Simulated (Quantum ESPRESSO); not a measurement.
# AlAs (F-43m): phonons against volume

Aim: how the vibrations of AlAs shift with volume, and the expansion that follows.

What experiment has found for this phase:
- heat capacity C_P per formula unit 45.8 J/mol/K and bulk modulus 77 GPa near room temperature (given in “High-Throughput Prediction of Finite-Temperature Properties using the Quasi-Harmonic Approximation”, 2016, arXiv:1603.06924)

Calculated with Quantum ESPRESSO 7.5; DFT PBE, scalar-relativistic, plane waves, GBRV ultrasoft pseudopotentials.

## Step 1: Starting point

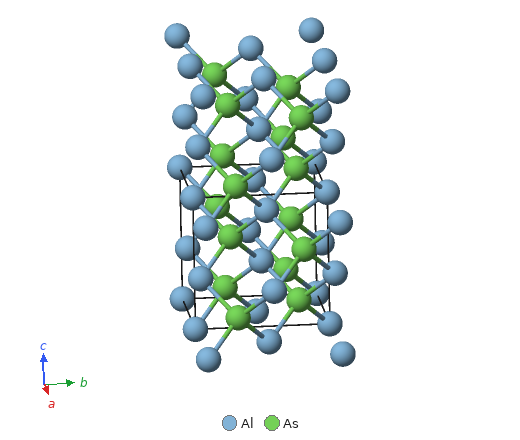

Start, viewed slightly off an axis; aluminium light blue, arsenic green. 2×1×2 cells are drawn. This picture shows the conventional cell, with its axes. Bonds to atoms that aren't drawn are left out. Some periodic images of atoms are drawn too.

## Step 2: A first coarse run

Before spending time, one coarse run tells the gap and the pressure of the starting cell.

Contents of probe.in:

```
&control
   calculation = 'scf'
   prefix = 'x'
   outdir = './tmp'
   pseudo_dir = './pseudo'
   tprnfor = .true.
   tstress = .true.
   verbosity = 'high'
/
&system
   ibrav = 0
   nat = 2
   ntyp = 2
   ecutwfc = 40.0
   ecutrho = 240.0
   occupations = 'smearing'
   smearing = 'gaussian'
   degauss = 0.01
/
&electrons
   conv_thr = 1.0d-07
   mixing_beta = 0.7
   electron_maxstep = 100
/
ATOMIC_SPECIES
 Al     26.9815  Al.upf
 As     74.9216  As.upf
CELL_PARAMETERS angstrom
     0.000000000    2.830400000    2.830400000
     2.830400000    0.000000000    2.830400000
     2.830400000    2.830400000    0.000000000
ATOMIC_POSITIONS crystal
 Al     0.000000000   0.000000000   0.000000000
 As     0.250000000   0.250000000   0.250000000
K_POINTS automatic
 6 6 6 0 0 0
```

Run with:

```console
$ OMP_NUM_THREADS=1 mpirun -n 4 pw.x -nk 4 -in probe.in > probe.out
```

What it wrote:

```text
Program PWSCF v.7.5

     This program is part of the open-source Quantum ESPRESSO suite
     for quantum simulation of materials; please cite
         "P. Giannozzi et al., J. Phys.:Condens. Matter 21 395502 (2009);
         "P. Giannozzi et al., J. Phys.:Condens. Matter 29 465901 (2017);
         "P. Giannozzi et al., J. Chem. Phys. 152 154105 (2020);
     in publications or presentations arising from this work. More details at

     Message from routine setup:
     using ibrav=0 with symmetry is DISCOURAGED, use correct ibrav instead

     G-vector sticks info
     --------------------
     sticks:   dense  smooth     PW     G-vecs:    dense   smooth      PW
     Sum         955     637    199                19195    10417    1837

     Using Slab Decomposition

     bravais-lattice index     =            0
     lattice parameter (alat)  =       7.5642  a.u.
     unit-cell volume          =     306.0343 (a.u.)^3
     number of atoms/cell      =            2
     number of atomic types    =            2
     number of electrons       =         8.00
     number of Kohn-Sham states=            8
     kinetic-energy cutoff     =      40.0000  Ry
     charge density cutoff     =     240.0000  Ry
     scf convergence threshold =      1.0E-07
     mixing beta               =       0.7000
     number of iterations used =            8  plain     mixing
     Exchange-correlation= SLA  PW   PBE  PBE
                           (   1   4   3   4   0   0   0)

     celldm(1)=   7.564177  celldm(2)=   0.000000  celldm(3)=   0.000000
     celldm(4)=   0.000000  celldm(5)=   0.000000  celldm(6)=   0.000000

     crystal axes: (cart. coord. in units of alat)
               a(1) = (   0.000000   0.707107   0.707107 )
               a(2) = (   0.707107   0.000000   0.707107 )
               a(3) = (   0.707107   0.707107   0.000000 )

     reciprocal axes: (cart. coord. in units 2 pi/alat)
               b(1) = ( -0.707107  0.707107  0.707107 )
               b(2) = (  0.707107 -0.707107  0.707107 )
               b(3) = (  0.707107  0.707107 -0.707107 )

     PseudoPot. # 1 for Al read from file:
     ./pseudo/Al.upf
     Pseudo is Ultrasoft + core correction, Zval =  3.0
     Using radial grid of  893 points,  3 beta functions with:
                l(1) =   0
                l(2) =   1
                l(3) =   2
     Q(r) pseudized with  8 coefficients,  rinner =    0.900   0.900   0.900
                                                       0.900   0.900

     PseudoPot. # 2 for As read from file:
     ./pseudo/As.upf
     Pseudo is Ultrasoft + core correction, Zval =  5.0
     Using radial grid of  875 points,  6 beta functions with:
                l(1) =   0
                l(2) =   0
                l(3) =   1
                l(4) =   1
                l(5) =   2
                l(6) =   2
     Q(r) pseudized with  8 coefficients,  rinner =    1.300   1.300   1.300
                                                       1.300   1.300

     atomic species   valence    mass     pseudopotential
     Al                3.00    26.98150     Al( 1.00)
     As                5.00    74.92160     As( 1.00)

     24 Sym. Ops. (no inversion) found

                                    s                        frac. trans.

      isym =  1     identity

 cryst.   s( 1) = (     1          0          0      )
                  (     0          1          0      )
                  (     0          0          1      )

 cart.    s( 1) = (  1.0000000 -0.0000000  0.0000000 )
                  ( -0.0000000  1.0000000  0.0000000 )
                  ( -0.0000000  0.0000000  1.0000000 )

      isym =  2     180 deg rotation - cart. axis [0,0,1]

 cryst.   s( 2) = (     0          1         -1      )
                  (     1          0         -1      )
                  (     0          0         -1      )

 cart.    s( 2) = ( -1.0000000  0.0000000  0.0000000 )
                  (  0.0000000 -1.0000000  0.0000000 )
                  (  0.0000000 -0.0000000  1.0000000 )

      isym =  3     180 deg rotation - cart. axis [0,1,0]

 cryst.   s( 3) = (     0         -1          1      )
                  (     0         -1          0      )
                  (     1         -1          0      )

 cart.    s( 3) = ( -1.0000000 -0.0000000 -0.0000000 )
                  (  0.0000000  1.0000000 -0.0000000 )
                  (  0.0000000  0.0000000 -1.0000000 )

      isym =  4     180 deg rotation - cart. axis [1,0,0]

 cryst.   s( 4) = (    -1          0          0      )
                  (    -1          0          1      )
                  (    -1          1          0      )

 cart.    s( 4) = (  1.0000000  0.0000000 -0.0000000 )
                  ( -0.0000000 -1.0000000 -0.0000000 )
                  ( -0.0000000 -0.0000000 -1.0000000 )

      isym =  5     120 deg rotation - cart. axis [-1,-1,-1]

 cryst.   s( 5) = (     0          0          1      )
[...]
cart.    s( 5) = (  0.0000000  1.0000000 -0.0000000 )
[...]
isym =  6     120 deg rotation - cart. axis [-1,1,1]

 cryst.   s( 6) = (     1         -1          0      )
[...]
cart.    s( 6) = ( -0.0000000 -1.0000000 -0.0000000 )
[...]
isym =  7     120 deg rotation - cart. axis [1,1,-1]

 cryst.   s( 7) = (    -1          1          0      )
[...]
cart.    s( 7) = ( -0.0000000  1.0000000  0.0000000 )
[...]
isym =  8     120 deg rotation - cart. axis [1,-1,1]

 cryst.   s( 8) = (     0          0         -1      )
[...]
cart.    s( 8) = (  0.0000000 -1.0000000  0.0000000 )
[...]
isym =  9     120 deg rotation - cart. axis [1,1,1]

 cryst.   s( 9) = (     0          1          0      )
[...]
cart.    s( 9) = ( -0.0000000  0.0000000  1.0000000 )
[...]
isym = 10     120 deg rotation - cart. axis [-1,1,-1]

 cryst.   s(10) = (    -1          0          1      )
[...]
cart.    s(10) = (  0.0000000 -0.0000000  1.0000000 )
[...]
isym = 11     120 deg rotation - cart. axis [1,-1,-1]

 cryst.   s(11) = (     1          0         -1      )
[...]
cart.    s(11) = (  0.0000000  0.0000000 -1.0000000 )
[...]
isym = 12     120 deg rotation - cart. axis [-1,-1,1]

 cryst.   s(12) = (     0         -1          0      )
[...]
cart.    s(12) = ( -0.0000000 -0.0000000 -1.0000000 )
[...]
occupation numbers
     1.0000   1.0000   1.0000   1.0000   0.0000   0.0000   0.0000   0.0000

          k = 0.1179 0.1179-0.1179 (  1315 PWs)   bands (ev):

    -6.7352   2.7791   4.6190   4.6190   7.6873   9.5948   9.5948  10.0674

     occupation numbers
     1.0000   1.0000   1.0000   1.0000   0.0000   0.0000   0.0000   0.0000

          k = 0.2357 0.2357-0.2357 (  1308 PWs)   bands (ev):

    -6.0534   0.3735   4.2142   4.2142   7.2309   9.7375   9.7375  12.3879

     occupation numbers
     1.0000   1.0000   1.0000   1.0000   0.0000   0.0000   0.0000   0.0000

          k =-0.3536-0.3536 0.3536 (  1308 PWs)   bands (ev):

    -5.5773  -0.7114   4.0512   4.0512   7.0047   9.5563   9.5563  12.6557

     occupation numbers
     1.0000   1.0000   1.0000   1.0000   0.0000   0.0000   0.0000   0.0000

          k = 0.2357 0.0000-0.0000 (  1311 PWs)   bands (ev):

    -6.6443   2.8735   4.0939   4.0939   8.1513   8.8040  10.4939  10.4939

     occupation numbers
     1.0000   1.0000   1.0000   1.0000   0.0000   0.0000   0.0000   0.0000

          k = 0.3536 0.1179-0.1179 (  1315 PWs)   bands (ev):

    -6.0882   1.0255   3.4443   3.6446   7.9578   9.3800  10.4400  11.0971

     occupation numbers
     1.0000   1.0000   1.0000   1.0000   0.0000   0.0000   0.0000   0.0000

          k =-0.2357-0.4714 0.4714 (  1310 PWs)   bands (ev):

    -5.4699  -0.4028   2.7588   3.6095   7.8380   9.6572  10.6608  12.0124

     occupation numbers
     1.0000   1.0000   1.0000   1.0000   0.0000   0.0000   0.0000   0.0000

          k =-0.1179-0.3536 0.3536 (  1315 PWs)   bands (ev):

    -5.6393  -0.0502   2.5513   3.9945   8.1522   9.7478  10.3233  12.3350

     occupation numbers
     1.0000   1.0000   1.0000   1.0000   0.0000   0.0000   0.0000   0.0000

          k = 0.0000-0.2357 0.2357 (  1313 PWs)   bands (ev):

[...]
occupation numbers
[...]
k = 0.4714 0.0000-0.0000 (  1299 PWs)   bands (ev):

[...]
occupation numbers
[...]
k =-0.1179-0.5893 0.5893 (  1300 PWs)   bands (ev):

[...]
occupation numbers
[...]
k =-0.0000-0.4714 0.4714 (  1316 PWs)   bands (ev):

[...]
occupation numbers
[...]
k =-0.7071 0.0000 0.0000 (  1298 PWs)   bands (ev):

    -5.0239  -0.5695   2.6938   2.6938   6.3118   7.1610  15.2148  15.2148

     occupation numbers
     1.0000   1.0000   1.0000   1.0000   0.0000   0.0000   0.0000   0.0000

          k =-0.2357-0.4714 0.7071 (  1300 PWs)   bands (ev):

    -5.5246   0.2254   2.1472   3.2234   8.5507   9.4184  10.0344  12.8105

     occupation numbers
     1.0000   1.0000   1.0000   1.0000   0.0000   0.0000   0.0000   0.0000

          k =-0.1179-0.3536 0.5893 (  1302 PWs)   bands (ev):

    -5.1613  -0.2643   1.6954   2.8417   8.8181   9.4601  11.5820  12.3012

     occupation numbers
     1.0000   1.0000   1.0000   1.0000   0.0000   0.0000   0.0000   0.0000

          k =-0.7071 0.2357 0.0000 (  1300 PWs)   bands (ev):

    -4.9993  -0.3342   1.9340   2.1746   8.0555   8.9837  12.0141  12.7022

     occupation numbers
     1.0000   1.0000   1.0000   1.0000   0.0000   0.0000   0.0000   0.0000

     the Fermi energy is     5.6640 ev

!    total energy              =     -47.04940138 Ry
     estimated scf accuracy    <       0.00000001 Ry
     smearing contrib. (-TS)   =      -0.00000000 Ry
     internal energy E=F+TS    =     -47.04940138 Ry

     The total energy is F=E-TS. E is the sum of the following terms:
     one-electron contribution =       4.03900158 Ry
     hartree contribution      =       1.63537481 Ry
     xc contribution           =     -35.90249084 Ry
     ewald contribution        =     -16.82128693 Ry

     convergence has been achieved in   6 iterations

     Forces acting on atoms (cartesian axes, Ry/au):

     atom    1 type  1   force =     0.00000000    0.00000000    0.00000000
     atom    2 type  2   force =    -0.00000000    0.00000000   -0.00000000
     The non-local contrib.  to forces
     atom    1 type  1   force =    -0.00000000   -0.00000000   -0.00000000
     atom    2 type  2   force =     0.00000000    0.00000000   -0.00000000
     The ionic contribution  to forces
     atom    1 type  1   force =    -0.00000000    0.00000000   -0.00000000
     atom    2 type  2   force =     0.00000000   -0.00000000    0.00000000
     The local contribution  to forces
     atom    1 type  1   force =    -0.00000000   -0.00000000   -0.00000000
     atom    2 type  2   force =    -0.00000000   -0.00000000   -0.00000000
     The core correction contribution to forces
     atom    1 type  1   force =     0.00000000   -0.00000000   -0.00000000
     atom    2 type  2   force =    -0.00000000    0.00000000   -0.00000000
     The Hubbard contrib.    to forces
     atom    1 type  1   force =     0.00000000    0.00000000    0.00000000
     atom    2 type  2   force =     0.00000000    0.00000000    0.00000000
     The SCF correction term to forces
     atom    1 type  1   force =     0.00000000   -0.00000000    0.00000000
     atom    2 type  2   force =     0.00000000   -0.00000000   -0.00000000

     Total force =     0.000000     Total SCF correction =     0.000000

     Computing stress (Cartesian axis) and pressure

          total   stress  (Ry/bohr**3)                   (kbar)     P=       28.23
   0.00019188  -0.00000000  -0.00000000           28.23       -0.00       -0.00
  -0.00000000   0.00019188  -0.00000000           -0.00       28.23       -0.00
  -0.00000000   0.00000000   0.00019188           -0.00        0.00       28.23

     kinetic stress (kbar)   1970.84      0.00      0.00
                                0.00   1970.84     -0.00
                                0.00     -0.00   1970.84

     local   stress (kbar)   3951.21      0.00      0.00
                                0.00   3951.21      0.00
                                0.00      0.00   3951.21

     nonloc. stress (kbar)  -2369.68     -0.00     -0.00
                               -0.00  -2369.68      0.00
                                0.00      0.00  -2369.68

     hartree stress (kbar)    262.03     -0.00      0.00
                               -0.00    262.03     -0.00
                                0.00     -0.00    262.03

     exc-cor stress (kbar)  13558.61      0.00     -0.00
                                0.00  13558.61      0.00
                               -0.00      0.00  13558.61

     corecor stress (kbar) -14649.55     -0.00      0.00
                               -0.00 -14649.55      0.00
                                0.00      0.00 -14649.55

     ewald   stress (kbar)  -2695.23      0.00      0.00
                                0.00  -2695.23      0.00
                                0.00      0.00  -2695.23

     hubbard stress (kbar)      0.00      0.00      0.00
                                0.00      0.00      0.00
                                0.00      0.00      0.00

     DFT-D   stress (kbar)      0.00      0.00      0.00
[...]
XDM     stress (kbar)      0.00      0.00      0.00
[...]
dft-nl  stress (kbar)      0.00      0.00      0.00
                                0.00      0.00      0.00
                                0.00      0.00      0.00

     TS-vdW  stress (kbar)      0.00      0.00      0.00
                                0.00      0.00      0.00
                                0.00      0.00      0.00

     MDB     stress (kbar)      0.00      0.00      0.00
                                0.00      0.00      0.00
                                0.00      0.00      0.00

     3D-RISM stress (kbar)      0.00      0.00      0.00
                                0.00      0.00      0.00
                                0.00      0.00      0.00

     Writing all to output data dir ./tmp/x.save/ :
     XML data file, charge density, pseudopotentials, collected wavefunctions

   JOB DONE.
```

Elapsed: 2.8 s, on 4 MPI ranks of Intel Xeon 6975P-C (Granite Rapids), shared host.

Numbers from this step:

```yaml
volume_per_atom: 22.67 Å³
pressure: 2.823 GPa
gap_on_the_k_mesh: 1.426 eV
```

The start is under 2.8 GPa at this level and looks like an insulator or semiconductor on this mesh.

(Part 1 of 8 ends here.)

[Logs are printed without paths, hosts, clocks, repeated set-up lines and the standing remarks that a program may print on its own settings, such as how far it seeks lower states.]

[Hosts, paths, dates, database ids (printed as entryN), source tags and the programs' standing remarks are cut or masked in the printed files.]

[A step with changed settings may run another functional than the one named; its input shows which.]

[Of the runs on displaced cells, only some may be shown.]
